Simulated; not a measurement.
# Which transitions make the dielectric constant of MgO?

Periclase (MgO), space group Fm3̄m (No. 225), a = 4.217 Å. The response was computed with LDA, from independent transitions between the bands, on a mesh of 12 × 12 × 12 k-points, with Gaussian lines of 0.17 eV full width.

By the Kramers–Kronig relation, ε₂ at all energies fixes ε₁ at zero, which with the ions held still is ε∞.

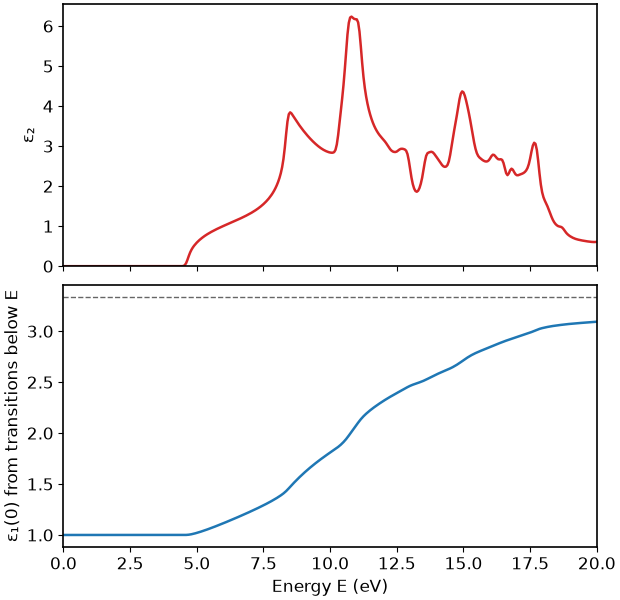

The lower curve adds up the transitions by ε₁(0) = 1 + (2/π) ∫ ε₂(E)/E dE, from zero to the energy on the axis. The dashed line marks where the run's own curve of ε₁ starts, 3.34. Half of what exceeds 1 is reached at 11.3 eV; transitions above 15 eV add 0.62. The integral ends at 3.09; the missing 0.24 belongs to transitions beyond the plot. Weighted with E instead of 1/E, the same integral counts electrons: up to 20 eV it comes to 4.0 electrons for each MgO.

Without local fields ε∞ as a rule comes out larger than with them. The attraction between electron and hole is left out; with a gap this wide it binds excitons that shape the first part of a measured spectrum. LDA as a rule gives too small a gap, and with it too large a dielectric constant.

Cost of the run (SCF and optical response, LDA, MgO, 2 atoms, k-mesh 9×9×9, cutoff 420 eV, dense mesh 12×12×12): 3.9 s of wall time on 4 threads of Arm Neoverse V1, shared host.
